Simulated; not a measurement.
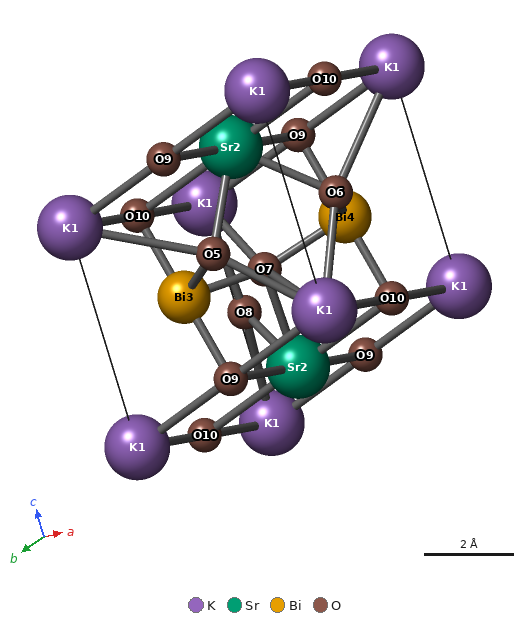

Figure 1. The structure (ball-and-stick view of the cell of the calculation, seen at an oblique angle; atoms are numbered from 1 in the order of the input).

## What a change does: single-point calculation on KSrBi$_{2}$O$_{6}$

System: KSrBi$_{2}$O$_{6}$ (I-42m, 10 atoms in the cell).
Method of run A: DFT r2SCAN, scalar-relativistic, plane waves, PAW, no spin polarisation.

The structure derives from a Materials Project entry. Text and figures count atoms from 1; the logs count them from 0 in places.

## The input, run A
```yaml
crystal:
  lattice:
    - [5.991508, 0.0, 0.0]
    - [0.0, 5.991508, 0.0]
    - [-2.995754, -2.995754, 4.359224]
  atoms:
    - { symbol: K, position: [0.0, 0.0, 0.0] }
    - { symbol: Sr, position: [0.5, 0.5, 0.0] }
    - { symbol: Bi, position: [0.25, 0.75, 0.5] }
    - { symbol: Bi, position: [0.75, 0.25, 0.5] }
    - { symbol: O, position: [0.076525, 0.457854, 0.534379] }
    - { symbol: O, position: [0.457854, 0.076525, 0.534379] }
    - { symbol: O, position: [0.542146, 0.542146, 0.465621] }
    - { symbol: O, position: [0.923475, 0.923475, 0.465621] }
    - { symbol: O, position: [0.0, 0.5, 0.0] }
    - { symbol: O, position: [0.5, 0.0, 0.0] }
basis:
  ecutwfc: 500
  fft_grid_basis: typed
kpoints:
  mp_grid: { grid: [6, 6, 6] }
hamiltonian:
  xc: r2scan
  pseudopotentials: { kind: paw }
scf:
  occupations: { method: gaussian, width: 0.05 }
output:
  forces: true
  stress: true
  eigenvalues: true
  bader: true
  write_density: true
  volumetric_format: npy
  elf: true
```

Launched with:
```bash
dft run input.yaml --threads 2 --pin off --max-ram 4096MiB --backend cpu --events-out ev --progress --plain --runs-dir out
```

Hardware: 2 threads of Intel Xeon @ 2.50GHz (Skylake/Cascade Lake), 189 GiB of memory available, shared host.

## Output, shortened to warnings, some set-up lines, iterations and results (run A)
```
Basis set: ecut = 500 eV, 3951 PW (Γ), exchange–correlation on 180×180×180 points (64 copies of the dense FFT grid, shifted against one another)
Symmetry: 8 space group operations
k-points: 30 of 216 (time reversal used)
Initial density: superposition of atomic densities (neutral atoms: chi_scale 0, normalization atom), corrected by the library's trained network
[...]
SCF iter   1: F=—  HF=-33331.694945 eV  |F-HF|=—  |Δ(HF+E_count)|=         —  Δρ=7.62e-3  dr2=9.38e-2  dr2_τ=2.86e-1  ethr=1.77e-3  ⟨swp⟩=8.8  Hψ=7919  notcnv=0  defer=21
SCF iter   2: F=—  HF=-33331.855914 eV  |F-HF|=—  |Δ(HF+E_count)|=   1.61e-1  Δρ=4.29e-3  dr2=1.36e-2  dr2_τ=3.05e-3  ethr=1.10e-4  ⟨swp⟩=2.4  Hψ=2945  notcnv=0  defer=137
SCF iter   3: F=—  HF=-33331.855528 eV  |F-HF|=—  |Δ(HF+E_count)|=   3.86e-4  Δρ=1.53e-3  dr2=3.16e-3  dr2_τ=3.24e-4  ethr=1.59e-5  ⟨swp⟩=2.0  Hψ=2718  notcnv=0  defer=137
SCF iter   4: F=—  HF=-33331.855328 eV  |F-HF|=—  |Δ(HF+E_count)|=   2.01e-4  Δρ=7.55e-4  dr2=7.82e-4  dr2_τ=1.21e-4  ethr=3.72e-6  ⟨swp⟩=2.0  Hψ=2261  notcnv=0  defer=137
SCF iter   5: F=—  HF=-33331.855226 eV  |F-HF|=—  |Δ(HF+E_count)|=   1.02e-4  Δρ=2.23e-4  dr2=4.28e-5  dr2_τ=7.08e-6  ethr=9.20e-7  ⟨swp⟩=2.0  Hψ=1940  notcnv=0  defer=137
SCF iter   6: F=—  HF=-33331.855200 eV  |F-HF|=—  |Δ(HF+E_count)|=   2.63e-5  Δρ=4.81e-5  dr2=2.78e-6  dr2_τ=3.83e-7  ethr=5.03e-8  ⟨swp⟩=2.0  Hψ=2099  notcnv=0  defer=137
SCF iter   7: F=-33331.855201 eV  HF=-33331.855201 eV  |F-HF|=9.90e-8  |Δ(HF+E_count)|=   1.55e-6  Δρ=9.33e-6  dr2=7.20e-8  dr2_τ=2.08e-8  ethr=1.18e-10  ⟨swp⟩=11.7  Hψ=9873  …
SCF 1 converged in 7 iterations: F = -33331.855201 eV  dr2 = 7.20e-8
SCF converged after 7 iterations
Free energy (F): -33331.855201 eV
Harris-Foulkes:  -33331.855201 eV  (|F-HF|=9.90e-8)
Internal energy: -33331.853728 eV  (E = F + TS)
E sigma→0 (E₀):  -33331.854465 eV
Entropy (-TS):   -0.001474 eV (-0.147 meV/atom)
Fermi energy:    8.199416 eV
--- Per-component energies (eV) ---
  E_band       = -422.537605
  E_kinetic    = 2149.995880
  E_local      = -6133.469381  (includes V_loc(G=0)·N_el)
  E_nonlocal   = 1640.359304
  E_hartree    = 2018.401616
  E_xc         = -1013.354859
  E_vxc        = -1302.302870  (∫ρ·V_xc dr)
  E_paw        = -25851.901682  (= ΣΔE_a)
  E_vpaw       = -896.244896  (= ΣTr[D̂ρ^β])
  E_aug_tail   = 0.005729  (compensation charges beyond the density's cutoff)
  E_vtau       = 82.313189  (kinetic-family band-sum trace: ∫τ·v_τ [+ j·A + Jᵃ·Aᵃ] dr)
  E_ewald      = -6143.107562
  E_core_change = 1.217227  (= ΣΔE_core)
  E_smearing   = -0.001474  (= −TS)
  E_closure    = -0.000000  (closes the sum)
  Σ components = -33331.855201   (vs F -33331.855201, Δ=0.00e0)
--- Forces (eV/Å), atoms counted from 1 ---
  atom   1  K     -0.00000000     0.00000000     0.00000000
  atom   2  Sr     0.00000000     0.00000000     0.00000000
  atom   3  Bi    -0.00000000     0.00000000     0.00000000
  atom   4  Bi    -0.00000000    -0.00000000     0.00000000
  atom   5  O     -0.12167710     0.12167710    -0.08003117
  atom   6  O      0.12167710    -0.12167710    -0.08003117
  atom   7  O     -0.12167710    -0.12167710     0.08003117
  atom   8  O      0.12167710     0.12167710     0.08003117
  atom   9  O     -0.00000000     0.00000000     0.00000000
  atom  10  O      0.00000000     0.00000000     0.00000000
  max |Σ_I F_I| component: 1.39e-17 eV/Å
--- Stress (GPa, compression-positive) ---
       -4.824780       0.000000       0.000000
        0.000000      -4.824780      -0.000000
        0.000000      -0.000000      -4.884751
  P = ⅓ Tr σ = -4.8448 GPa (-48.448 kbar)
--- Bader charges: 10 sites ---
  site symbol  charge [e]  shift [e]
     0      K      0.8499     0.0000
     1     Sr      1.6579     0.0000
     2     Bi      2.3769     0.0007
     3     Bi      2.3769     0.0007
     4      O     -1.2013     0.0002
     5      O     -1.2013     0.0002
     6      O     -1.2013     0.0002
     7      O     -1.2013     0.0002
     8      O     -1.2281     0.0002
     9      O     -1.2281     0.0002
  estimated error of the sums over rays = 3.9e-4 e
```

The input of run B differs as follows (lines with − go, lines with + come):
```diff
-    - { symbol: K, position: [0.0, 0.0, 0.0] }
+    - { symbol: K, position: [0.017204897, 0.017204897, 0.034409794] }
-  elf: true
```

Predict how the results change.

With the same functional and potentials, run B lies 3.4 meV per atom higher. The largest force goes from 0.190 to 0.464 eV/Å. The SCF takes 9 iterations against 7. The irreducible k-points go from 30 to 46.

## Output, shortened to warnings, some set-up lines, iterations and results (run B)
```
Basis set: ecut = 500 eV, 3951 PW (Γ), exchange–correlation on 180×180×180 points (64 copies of the dense FFT grid, shifted against one another)
Symmetry: 4 space group operations
k-points: 46 of 216 (time reversal used)
Initial density: superposition of atomic densities (neutral atoms: chi_scale 0, normalization atom), corrected by the library's trained network
[...]
SCF iter   1: F=—  HF=-33331.660211 eV  |F-HF|=—  |Δ(HF+E_count)|=         —  Δρ=7.62e-3  dr2=9.36e-2  dr2_τ=2.86e-1  ethr=1.77e-3  ⟨swp⟩=8.6  Hψ=12151  notcnv=0  defer=32
SCF iter   2: F=—  HF=-33331.821588 eV  |F-HF|=—  |Δ(HF+E_count)|=   1.61e-1  Δρ=4.29e-3  dr2=1.36e-2  dr2_τ=3.04e-3  ethr=1.10e-4  ⟨swp⟩=2.3  Hψ=4496  notcnv=0  defer=217
SCF iter   3: F=—  HF=-33331.821225 eV  |F-HF|=—  |Δ(HF+E_count)|=   3.63e-4  Δρ=1.53e-3  dr2=3.15e-3  dr2_τ=3.22e-4  ethr=1.60e-5  ⟨swp⟩=2.0  Hψ=4161  notcnv=0  defer=171
SCF iter   4: F=—  HF=-33331.821031 eV  |F-HF|=—  |Δ(HF+E_count)|=   1.94e-4  Δρ=7.56e-4  dr2=7.83e-4  dr2_τ=1.21e-4  ethr=3.70e-6  ⟨swp⟩=2.0  Hψ=3454  notcnv=0  defer=171
SCF iter   5: F=—  HF=-33331.820933 eV  |F-HF|=—  |Δ(HF+E_count)|=   9.78e-5  Δρ=2.22e-4  dr2=4.27e-5  dr2_τ=7.06e-6  ethr=9.21e-7  ⟨swp⟩=2.0  Hψ=2975  notcnv=0  defer=171
SCF iter   6: F=—  HF=-33331.820895 eV  |F-HF|=—  |Δ(HF+E_count)|=   3.79e-5  Δρ=4.96e-5  dr2=3.01e-6  dr2_τ=4.06e-7  ethr=5.02e-8  ⟨swp⟩=2.0  Hψ=3211  notcnv=0  defer=171
SCF iter   7: F=—  HF=-33331.820897 eV  |F-HF|=—  |Δ(HF+E_count)|=   1.58e-6  Δρ=1.85e-5  dr2=4.56e-7  dr2_τ=6.73e-8  ethr=3.54e-9  ⟨swp⟩=2.0  Hψ=3731  notcnv=0  defer=171
SCF iter   8: F=—  HF=-33331.820897 eV  |F-HF|=—  |Δ(HF+E_count)|=   5.70e-8  Δρ=1.14e-5  dr2=1.89e-7  dr2_τ=2.55e-8  ethr=1.18e-10  ⟨swp⟩=12.7  Hψ=12135  notcnv=0
SCF iter   9: F=-33331.820897 eV  HF=-33331.820897 eV  |F-HF|=1.94e-8  |Δ(HF+E_count)|=   3.65e-9  Δρ=4.73e-6  dr2=3.32e-8  dr2_τ=1.20e-9  ethr=1.18e-10  ⟨swp⟩=4.5  Hψ=7335  …
SCF 1 converged in 9 iterations: F = -33331.820897 eV  dr2 = 3.32e-8
SCF converged after 9 iterations
Free energy (F): -33331.820897 eV
Harris-Foulkes:  -33331.820897 eV  (|F-HF|=1.94e-8)
Internal energy: -33331.819435 eV  (E = F + TS)
E sigma→0 (E₀):  -33331.820166 eV
Entropy (-TS):   -0.001462 eV (-0.146 meV/atom)
Fermi energy:    8.194483 eV
--- Per-component energies (eV) ---
  E_band       = -422.682004
  E_kinetic    = 2150.180610
  E_local      = -6140.122129  (includes V_loc(G=0)·N_el)
  E_nonlocal   = 1640.380054
  E_hartree    = 2021.597771
  E_xc         = -1013.401348
  E_vxc        = -1302.362831  (∫ρ·V_xc dr)
  E_paw        = -25851.922097  (= ΣΔE_a)
  E_vpaw       = -896.270314  (= ΣTr[D̂ρ^β])
  E_aug_tail   = 0.005733  (compensation charges beyond the density's cutoff)
  E_vtau       = 82.308309  (kinetic-family band-sum trace: ∫τ·v_τ [+ j·A + Jᵃ·Aᵃ] dr)
  E_ewald      = -6139.755257
  E_core_change = 1.217227  (= ΣΔE_core)
  E_smearing   = -0.001462  (= −TS)
  E_closure    = -0.000000  (closes the sum)
  Σ components = -33331.820897   (vs F -33331.820897, Δ=0.00e0)
--- Forces (eV/Å), atoms counted from 1 ---
  atom   1  K     -0.00000000    -0.00000000    -0.46418141
  atom   2  Sr     0.00000000     0.00000000     0.04296077
  atom   3  Bi    -0.00000000     0.00000000     0.12874860
  atom   4  Bi    -0.00000000    -0.00000000     0.12874860
  atom   5  O     -0.12015251     0.12015251    -0.03005795
  atom   6  O      0.12015251    -0.12015251    -0.03005795
  atom   7  O     -0.14421726    -0.14421726     0.08988961
  atom   8  O      0.14421726     0.14421726     0.08988961
  atom   9  O     -0.00000000     0.00000000     0.02201088
  atom  10  O      0.00000000     0.00000000     0.02201088
  max |Σ_I F_I| component: 3.84e-5 eV/Å
--- Stress (GPa, compression-positive) ---
       -4.733866      -0.161523      -0.000000
       -0.161523      -4.733866      -0.000000
       -0.000000      -0.000000      -4.709624
  P = ⅓ Tr σ = -4.7258 GPa (-47.258 kbar)
--- Bader charges: 10 sites ---
  site symbol  charge [e]  shift [e]
     0      K      0.8487     0.0000
     1     Sr      1.6579     0.0000
     2     Bi      2.3769     0.0007
     3     Bi      2.3769     0.0007
     4      O     -1.2034     0.0002
     5      O     -1.2034     0.0002
     6      O     -1.1990     0.0002
     7      O     -1.1990     0.0002
     8      O     -1.2277     0.0002
     9      O     -1.2277     0.0002
  estimated error of the sums over rays = 4.2e-4 e
```

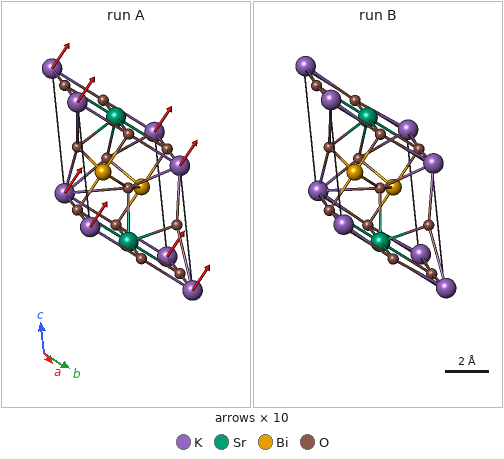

Figure 2. The two input geometries at one scale (ball-and-stick view of the cell of the calculation, seen slightly off an axis). The red arrows on the first give the shifts of the atoms relative to the cell, magnified 10 times. The atom that moves furthest is the K atom (0.15 Å). O and Bi and Sr stay in place. The cell stays as it was. Among the contacts that change: K–O 2.835 → 2.959 Å, K–O 2.835 → 2.713 Å, K–O 3.315 → 3.409 Å, K–O 3.315 → 3.225 Å.

## The two runs side by side

| quantity | run A | run B |
| --- | --- | --- |
| outcome | converged | converged |
| free energy per atom (eV) | −3333.1855 | −3333.1821 |
| gap on the mesh (eV) | 0.00 | 0.00 |
| pressure (GPa) | −4.84 | −4.73 |
| largest force (eV/Å) | 0.190 | 0.464 |
| SCF iterations | 7 | 9 |
| irreducible k-points | 30 | 46 |
| plane waves at Γ | 3951 | 3951 |
| wall time (shared host) | 2.6 min | 2.9 min |

For both runs: Spin–orbit coupling is left out, which matters for Bi. The cell holds an odd number of electrons but the run has no spin polarisation, so it comes out as a metal.
